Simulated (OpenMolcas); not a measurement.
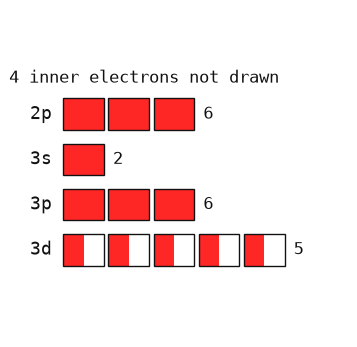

Fig. 1: The outer shells of the leading configuration of the lowest level: a box for each of the 2l + 1 orbitals, shaded by the share of the shell that is filled, with the electron count at the right.

# Mn²⁺: multiconfigurational calculation (part 1 of 2)

- system: Mn²⁺, among 6 point charges of −2 e at 1.66 Å, trigonal prism (D3h), axial distortion 0.99, whose field is part of the energies.
- method: state-averaged CASSCF, active space 5 electrons in the shell 3d, basis ANO-RCC-VDZP, DKH2 scalar Hamiltonian, spin-orbit coupling by RASSI with atomic mean-field integrals (OpenMolcas)

The input:
```
&GATEWAY
Coord
1

Mn 0.0 0.0 0.0
Basis=ANO-RCC-VDZP
Group=NoSym
NoMove
AngMom=0.0 0.0 0.0
AMFI
XField
6 Angstrom 0
1.245357 0.000000 1.097582 -2.000000
-0.622678 1.078511 1.097582 -2.000000
-0.622678 -1.078511 1.097582 -2.000000
1.245357 0.000000 -1.097582 -2.000000
-0.622678 1.078511 -1.097582 -2.000000
-0.622678 -1.078511 -1.097582 -2.000000
&SEWARD
&RASSCF
FileOrb=start.orb
Symmetry=1
Spin=6
nActEl=5 0 0
Inactive=9
Ras2=5
CIRoot=1 1 1
SDav=1
CIMx=300
Iter=120 100
PrWF=0.3
OrbListing=Nothing
MaxOrb=0
SupSym
1
10 10 11 12 13 14 23 24 25 26 27
>>> COPY $Project.JobIph JOB001
&RASSCF
FileOrb=start.orb
Symmetry=1
Spin=4
nActEl=5 0 0
Inactive=9
Ras2=5
CIRoot=24 24 1
SDav=24
CIMx=300
Iter=120 100
PrWF=0.3
OrbListing=Nothing
MaxOrb=0
SupSym
1
10 10 11 12 13 14 23 24 25 26 27
>>> COPY $Project.JobIph JOB002
&RASSCF
FileOrb=start.orb
Symmetry=1
Spin=2
nActEl=5 0 0
Inactive=9
Ras2=5
CIRoot=75 75 1
SDav=75
CIMx=300
Iter=120 100
PrWF=0.3
OrbListing=Nothing
MaxOrb=0
SupSym
1
10 10 11 12 13 14 23 24 25 26 27
>>> COPY $Project.JobIph JOB003
&RASSI
NrOfJobIphs=3 1 24 75
1
1 2 3 4 5 6 7 8 9 10 11 12 13 14 15 16 17 18 19 20 21 22 23 24
1 2 3 4 5 6 7 8 9 10 11 12 13 14 15 16 17 18 19 20 21 22 23 24 25 26 27
28 29 30 31 32 33 34 35 36 37 38 39 40 41 42 43 44 45 46 47 48 49 50 51
52 53 54 55 56 57 58 59 60 61 62 63 64 65 66 67 68 69 70 71 72 73 74 75
IphNames
JOB001
JOB002
JOB003
EJob
SpinOrbit
DIPRint=1.0
SOCoupling=1000.0
Subsets=2
Property=9
'ANGMOM' 1 'ANGMOM' 2 'ANGMOM' 3 'MLTPL  1' 1 'MLTPL  1' 2 'MLTPL  1' 3
'AMFI' 1 'AMFI' 2 'AMFI' 3
SOProperty=3
'ANGMOM' 1 'ANGMOM' 2 'ANGMOM' 3
```

The file start.orb holds starting orbitals from an earlier step. A driver script formed the levels outside the program, from RASSI's spin-orbit matrix and the active-space energies, averaged over the components of each term or state.

Run as:
```bash
OMP_NUM_THREADS=1 MOLCAS_MEM=1689 MOLCAS_PROJECT=a pymolcas a.inp > a.log  # once for each step of the input, in one work folder
```

The program's output (extracts):
```
--- SEWARD ---
Basis set label: MN.ANO-RCC...5S4P2D1F.

      Electronic valence basis set:
      ------------------
      Associated Effective Charge  25.000000 au
      Associated Actual Charge     25.000000 au
      Nuclear Model: Point charge

      Shell  nPrim  nBasis  Cartesian Spherical Contaminant
         s      21       5        X
         p      15       4        X
         d      10       2                 X
         f       6       1                 X
                  Relativistic Douglas-Kroll-Hess integrals:
                    - DKH order of Hamiltonian: 2
                    - DKH order of Properties : 0
                  Atomic mean-field integrals
--- RASSCF ---
Wave function specifications:
      -----------------------------

      Number of closed shell electrons          18
      Number of electrons in active shells       5
      Max number of holes in RAS1 space          0
      Max nr of electrons in RAS3 space          0
      Number of inactive orbitals                9
      Number of active orbitals                  5
      Number of secondary orbitals              20
      Spin quantum number                      2.5
      State symmetry                             1
Orbital specifications:
      -----------------------

      Symmetry species                           1
                                                 a
      Frozen orbitals                            0
      Inactive orbitals                          9
      Active orbitals                            5
      RAS1 orbitals                              0
      RAS2 orbitals                              5
      RAS3 orbitals                              0
      Secondary orbitals                        20
      Deleted orbitals                           0
      Number of basis functions                 34
      Number of CSFs                             1
      Number of root(s) required                 1
      Iter CI   SX   CI       RASSCF       Energy    max ROT     max BLB   max BLB  Level Ln srch  Step   QN
          iter iter root      energy       change     param      element    value   shift minimum  type update
 Nr of preliminary CI iterations:   1
      Total energies have been shifted. Add                -1000.00 au
        1   1    6    1  -164.27058693    0.00E+00  -9.16E-02    9  22 1 -1.07E-01*  0.00   0.00    SX    NO
        2   1    7    1  -164.28302823   -1.24E-02*  5.74E-02    7  20 1  9.38E-02*  0.00   0.00    SX    NO
        3   1    7    1  -164.28366737   -6.39E-04* -4.54E-02    9  22 1 -8.78E-02*  0.00   0.00    SX    NO
        4   1    7    1  -164.28481993   -1.15E-03* -4.51E-02    7  20 1  8.20E-02*  0.00   0.00    SX    NO
        5   1    7    1  -164.28489736   -7.74E-05*  2.04E-02    9  22 1 -7.87E-02*  0.00   0.50    LS   YES
        6   1    6    1  -164.29073076   -5.83E-03*  2.33E-03    9  22 1 -5.71E-03*  0.00   1.10    QN   YES
        7   1    5    1  -164.29077754   -4.68E-05*  1.33E-04    7  20 1  4.25E-04*  0.00   0.96    QN   YES
        8   1    4    1  -164.29077766   -1.17E-07*  1.39E-05    7  20 1  2.72E-05   0.00   1.04    QN   YES
        9   1    3    1  -164.29077766   -1.03E-09  -2.68E-06   13  26 1  2.60E-06   0.00   1.14    QN   YES
      Convergence after  9 iterations
       10   1    3    1  -164.29077766   -2.30E-11  -2.68E-06    9  22 1 -3.76E-07   0.00   1.14    QN   YES
      Natural orbitals and occupation numbers for root  1
      sym 1:   1.000000   1.000000   1.000000   1.000000   1.000000
::    RASSCF root number  1 Total energy:  -1164.29077766
--- RASSCF ---
Wave function specifications:
      -----------------------------

      Number of closed shell electrons          18
      Number of electrons in active shells       5
      Max number of holes in RAS1 space          0
      Max nr of electrons in RAS3 space          0
      Number of inactive orbitals                9
      Number of active orbitals                  5
      Number of secondary orbitals              20
      Spin quantum number                      1.5
      State symmetry                             1
Orbital specifications:
      -----------------------

      Symmetry species                           1
                                                 a
      Frozen orbitals                            0
      Inactive orbitals                          9
      Active orbitals                            5
      RAS1 orbitals                              0
      RAS2 orbitals                              5
      RAS3 orbitals                              0
      Secondary orbitals                        20
      Deleted orbitals                           0
      Number of basis functions                 34
      Number of CSFs                            24
      Number of root(s) required                24
      Iter CI   SX   CI       RASSCF       Energy    max ROT     max BLB   max BLB  Level Ln srch  Step   QN
          iter iter root      energy       change     param      element    value   shift minimum  type update
 Nr of preliminary CI iterations:   1
      Total energies have been shifted. Add                -1000.00 au
        1   1    3    0  -164.11007677    0.00E+00   2.28E-02   11  24 1 -2.50E-02*  0.00   0.00    SX    NO
        2   1    6    0  -164.11077311   -6.96E-04* -1.74E-02    7  20 1 -3.67E-02*  0.00   0.00    SX    NO
        3   1    6    0  -164.11084902   -7.59E-05*  1.80E-02    9  22 1  3.04E-02*  0.00   0.00    SX    NO
        4   1    6    0  -164.11085855   -9.53E-06*  1.75E-02    9  22 1 -3.08E-02*  0.00   0.00    SX    NO
        5   1    6    0  -164.11091217   -5.36E-05*  8.31E-03    9  22 1  3.00E-02*  0.00   0.51    LS   YES
        6   1    5    0  -164.11174697   -8.35E-04*  2.81E-04    9  22 1  1.16E-03*  0.00   1.04    QN   YES
        7   1    4    0  -164.11174801   -1.04E-06*  3.30E-06    9  22 1  2.37E-05   0.00   1.01    QN   YES
        8   1    3    0  -164.11174801   -2.16E-10  -4.37E-07    9  22 1  1.33E-06   0.00   1.03    QN   YES
      Convergence after  8 iterations
        9   1    3    0  -164.11174801   -1.82E-12  -4.37E-07    9  22 1  1.03E-07   0.00   1.03    QN   YES
      Natural orbitals and occupation numbers for root  1
      sym 1:   1.323001   0.676999   1.665369   0.334697   0.999934
      Natural orbitals and occupation numbers for root  2
      sym 1:   1.322991   0.334687   0.999934   0.677009   1.665380
      Natural orbitals and occupation numbers for root  3
      sym 1:   1.412169   0.587831   1.000000   0.587817   1.412183
::    RASSCF root number  1 Total energy:  -1164.18693316
::    RASSCF root number  2 Total energy:  -1164.18693315
::    RASSCF root number  3 Total energy:  -1164.18355179
::    RASSCF root number  4 Total energy:  -1164.18355179
::    RASSCF root number  5 Total energy:  -1164.15824104
::    RASSCF root number  6 Total energy:  -1164.15824102
::    RASSCF root number  7 Total energy:  -1164.15331993
::    RASSCF root number  8 Total energy:  -1164.15331993
::    RASSCF root number  9 Total energy:  -1164.15016775
::    RASSCF root number 10 Total energy:  -1164.14720717
::    RASSCF root number 11 Total energy:  -1164.14720710
::    RASSCF root number 12 Total energy:  -1164.13131987
::    RASSCF root number 13 Total energy:  -1164.12150549
::    RASSCF root number 14 Total energy:  -1164.12150548
::    RASSCF root number 15 Total energy:  -1164.11891218
::    RASSCF root number 16 Total energy:  -1164.08959538
::    RASSCF root number 17 Total energy:  -1164.08959534
::    RASSCF root number 18 Total energy:  -1164.04751271
::    RASSCF root number 19 Total energy:  -1164.04692375
::    RASSCF root number 20 Total energy:  -1164.04692373
::    RASSCF root number 21 Total energy:  -1164.01548165
::    RASSCF root number 22 Total energy:  -1164.01548165
::    RASSCF root number 23 Total energy:  -1164.01426062
::    RASSCF root number 24 Total energy:  -1164.01426057
--- RASSCF ---
Wave function specifications:
      -----------------------------

      Number of closed shell electrons          18
      Number of electrons in active shells       5
      Max number of holes in RAS1 space          0
      Max nr of electrons in RAS3 space          0
      Number of inactive orbitals                9
      Number of active orbitals                  5
      Number of secondary orbitals              20
      Spin quantum number                      0.5
      State symmetry                             1
Orbital specifications:
      -----------------------

      Symmetry species                           1
                                                 a
      Frozen orbitals                            0
      Inactive orbitals                          9
      Active orbitals                            5
      RAS1 orbitals                              0
      RAS2 orbitals                              5
      RAS3 orbitals                              0
      Secondary orbitals                        20
      Deleted orbitals                           0
      Number of basis functions                 34
      Number of CSFs                            75
      Number of root(s) required                75
      Iter CI   SX   CI       RASSCF       Energy    max ROT     max BLB   max BLB  Level Ln srch  Step   QN
          iter iter root      energy       change     param      element    value   shift minimum  type update
 Nr of preliminary CI iterations:   1
      Total energies have been shifted. Add                -1000.00 au
        1   1    4    0  -164.00532245    0.00E+00  -1.34E-02   13  26 1 -1.50E-02*  0.00   0.00    SX    NO
        2   1    6    0  -164.00556310   -2.41E-04* -1.05E-02    7  20 1 -2.17E-02*  0.00   0.00    SX    NO
        3   1    6    0  -164.00557864   -1.55E-05*  1.08E-02    9  22 1  1.82E-02*  0.00   0.00    SX    NO
        4   1    6    0  -164.00557822    4.20E-07* -1.07E-02    9  22 1 -1.87E-02*  0.00   0.00    SX    NO
        5   1    6    0  -164.00558711   -8.89E-06*  5.18E-03    9  22 1  1.84E-02*  0.00   0.50    LS   YES
        6   1    5    0  -164.00590711   -3.20E-04*  1.10E-04    9  22 1  4.22E-04*  0.00   1.02    QN   YES
        7   1    3    0  -164.00590727   -1.55E-07*  1.76E-06    9  22 1  3.73E-06   0.00   1.01    QN   YES
        8   1    2    0  -164.00590727   -1.71E-11  -1.59E-07    8  18 1  4.28E-07   0.00   1.08    QN   YES
      Convergence after  8 iterations
        9   1    2    0  -164.00590727   -5.00E-12  -1.59E-07    8  18 1  4.56E-08   0.00   1.08    QN   YES
      Natural orbitals and occupation numbers for root  1
      sym 1:   1.903085   0.092312   1.937881   0.092312   0.974410
      Natural orbitals and occupation numbers for root  2
      sym 1:   0.974410   0.092312   1.903085   0.092312   1.937881
      Natural orbitals and occupation numbers for root  3
      sym 1:   1.290520   0.540324   1.338313   0.540329   1.290514
::    RASSCF root number  1 Total energy:  -1164.14667877
::    RASSCF root number  2 Total energy:  -1164.14667874
::    RASSCF root number  3 Total energy:  -1164.12460638
::    RASSCF root number  4 Total energy:  -1164.12460638
::    RASSCF root number  5 Total energy:  -1164.11907720
::    RASSCF root number  6 Total energy:  -1164.11907719
::    RASSCF root number  7 Total energy:  -1164.11847208
::    RASSCF root number  8 Total energy:  -1164.10682304
::    RASSCF root number  9 Total energy:  -1164.10682304
::    RASSCF root number 10 Total energy:  -1164.10562341
::    RASSCF root number 11 Total energy:  -1164.10562341
::    RASSCF root number 12 Total energy:  -1164.09654741
::    RASSCF root number 13 Total energy:  -1164.09654737
::    RASSCF root number 14 Total energy:  -1164.09563309
::    RASSCF root number 15 Total energy:  -1164.09563309
::    RASSCF root number 16 Total energy:  -1164.09371096
::    RASSCF root number 17 Total energy:  -1164.09371094
::    RASSCF root number 18 Total energy:  -1164.08895663
::    RASSCF root number 19 Total energy:  -1164.08895663
::    RASSCF root number 20 Total energy:  -1164.07932355
::    RASSCF root number 21 Total energy:  -1164.07932353
::    RASSCF root number 22 Total energy:  -1164.07328541
::    RASSCF root number 23 Total energy:  -1164.06770325
::    RASSCF root number 24 Total energy:  -1164.06725478
::    RASSCF root number 25 Total energy:  -1164.06725475
::    RASSCF root number 26 Total energy:  -1164.06201064
::    RASSCF root number 27 Total energy:  -1164.06159658
::    RASSCF root number 28 Total energy:  -1164.06159658
::    RASSCF root number 29 Total energy:  -1164.05512980
::    RASSCF root number 30 Total energy:  -1164.04888597
```

(Continued in part 2.) Outcome of the run: converged.

Run time: the OpenMolcas run behind this took 26 s (wall time) on one thread (processor not recorded).
